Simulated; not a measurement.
# Charge states of Te_O in RbIO₃

Te on an O site (Te_O) in RbIO₃ (R3m), in a supercell of 60 atoms, by PBEsol. Formation energies are given with chemical potentials of the pure elements. For O that is the O-rich limit. Other conditions shift all charge states alike, by an amount that depends on the compounds of Te too. Each straight piece belongs to one charge state, whose charge is the slope; dots mark the transition levels.

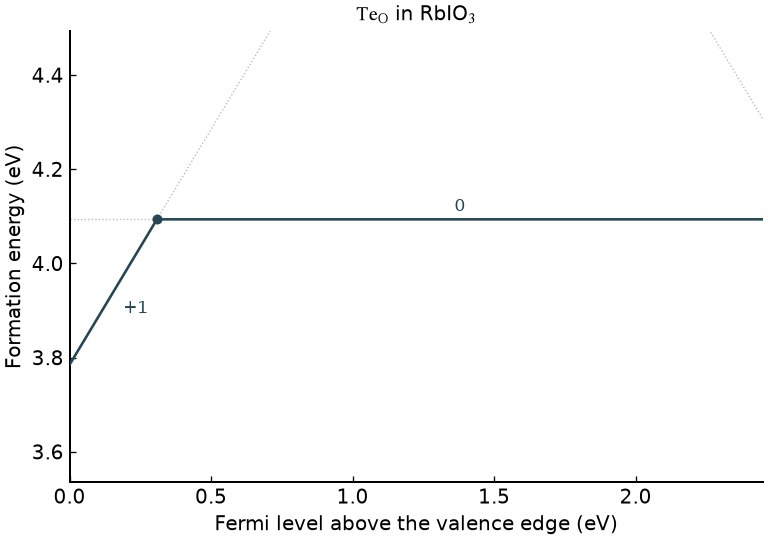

As the Fermi level rises through the gap, the lowest state goes +1 → 0. The transition level is ε(+1/0) = 0.31 eV, counted from the valence edge.

| charge state | formation energy at the valence edge (eV) | at the conduction edge (eV) |
| --- | --- | --- |
| +1 | 3.78 | 6.23 |
| 0 | 4.09 | 4.09 |
| −1 | 6.76 | 4.31 |

Charge states from +1 to −1 were run. The corrections for finite cell size reach 0.49 eV. PBEsol gives a gap of 2.45 eV, probably less than the measured one, and it can misplace deep levels by several tenths of an eV. Te is taken from the pure element. If one of its compounds is more stable under these conditions, the defect costs more, by the same amount in every charge state. The host's structure is taken as given; whether RbIO₃ has it at room conditions isn't tested.

Values given without a source come from calculations.

Wall times in the study that this comes from, which may hold more runs than are used here, all on 4 threads of Intel Xeon 6975P-C (Granite Rapids), shared host:

| run | level | formula | atoms | charge | k-mesh | cutoff | runs | wall time |
| --- | --- | --- | --- | --- | --- | --- | --- | --- |
| relaxation of atoms | PBEsol, spin-polarised | Rb12TeI12O35 | 60 | -1 | 1×1×1 | 420 eV | 1 | 3.7 min |
| relaxation of atoms | PBEsol | Rb12TeI12O35 | 60 | 0 | 1×1×1 | 420 eV | 1 | 1.9 min |
| relaxation of atoms | PBEsol, spin-polarised | Rb12TeI12O35 | 60 | +1 | 1×1×1 | 420 eV | 1 | 5.6 min |
| relaxation of atoms | PBEsol | RbIO3 | 30 | 0 | 1×1×2 | 420 eV | 1 | 13 s |
| SCF and bands | PBEsol | RbIO3 | 5 | 0 | 6×6×6 | 420 eV | 2 | 8.3 to 8.8 s each |
| SCF and fields at the nuclei, from a saved state | PBEsol, spin-polarised | Rb12TeI12O35 | 60 | -1 | 2×2×2 | 420 eV | 1 | 2 min |
| SCF, from a saved state | PBEsol | Rb12TeI12O35 | 60 | 0 | 2×2×2 | 420 eV | 3 | 47 to 49 s each |
| SCF and fields at the nuclei, from a saved state | PBEsol, spin-polarised | Rb12TeI12O35 | 60 | +1 | 2×2×2 | 420 eV | 1 | 98 s |
| SCF | PBEsol | RbIO3 | 30 | 0 | 2×2×4 | 420 eV | 1 | 23 s |
| place-levels (post-processing) | PBEsol | Rb12TeI12O35 | 60 | 0 | – | – | 1 | 0.26 s |

Each time is that of one step. Some steps read the files of earlier runs, which need not all be listed here.
